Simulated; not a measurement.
# RbBr: Seebeck coefficient, conductivity and power factor with holes

RbBr (space group Pm3̄m, No. 221), with a = 3.968 Å, at 600 K. The bands were computed in the unnamed code with r²SCAN on 14 × 14 × 14 k-points. The curves assume rigid bands and one relaxation time τ for all carriers. The cell was relaxed with LDA.

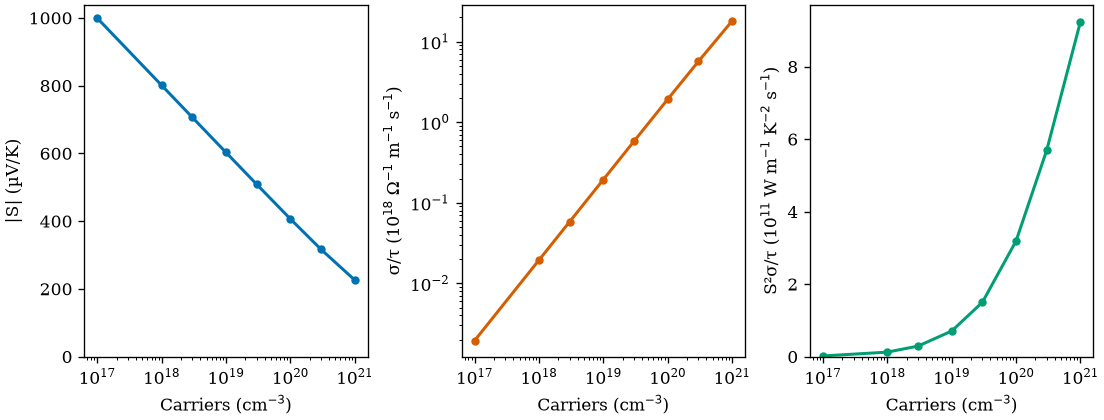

|S| falls with doping while the conductivity rises, so their combination S²σ has a best doping. Here S²σ/τ still rises at 10²¹ cm⁻³, the heaviest doping shown, where |S| is 226 µV/K. To turn this into a power factor one needs τ, which these bands don't give: with τ = 10 fs it would be 92 µW cm⁻¹ K⁻². A crystal with so wide a gap can hardly be doped like this; the curves show what its bands alone would give. Spin–orbit coupling is left out; it would split the bands at the edges, which can change the curves for holes most. This is not the usual form of RbBr, which has the space group Fm3̄m.

Wall times in the study that this comes from, which may hold more runs than are used here (unnamed code, r2SCAN, RbBr, 2 atoms, k-mesh 6×6×6, cutoff 500 eV), all on 2 threads of Arm Neoverse V2, shared host:

| run | dense mesh | wall time |
| --- | --- | --- |
| SCF | – | 1.5 s |
| SCF, dense-mesh levels and bands, from a saved state | 14×14×14 | 4.7 s |
| SCF and states at listed k-points, from a saved state | – | 7.9 s |
